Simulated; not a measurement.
# 1T-CdI₂ monolayer: projected density of states

1T-CdI₂ monolayer, a = 4.346 Å in the plane. Computed with PBEsol (a plane-wave cutoff of 420 eV and 6 × 6 × 1 k-points). The curves are smoothed (Gaussian, σ = 0.21 eV). Zero is the top of the valence band. Much of the empty weight without a curve is what the projection leaves unassigned; the run counts them as Cd 5p, though other empty shells have a part in them.

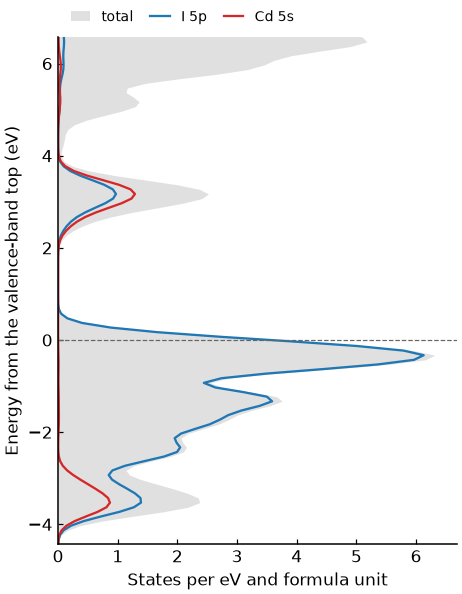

The uppermost 1 eV of the filled states is almost purely I 5p (97 %). A gap of 2.6 eV follows; the lowest empty states (up to 1.5 eV above the edge) are a mix of Cd 5s (51 %) and I 5p (38 %). The tallest filled peak in the plot stands near −0.3 eV and is nearly all I 5p (97 %). The upper valence band spans 3.8 eV and holds 12 electrons per formula unit.

PBEsol as a rule gives too small a gap. The run has no spin–orbit coupling, which matters for I.

Run time: 12 s on 2 threads of Arm Neoverse V2, shared host (SCF, states at listed k-points, fields at the nuclei and DOS, PBEsol, CdI2, 3 atoms, k-mesh 6×6×1, cutoff 420 eV).
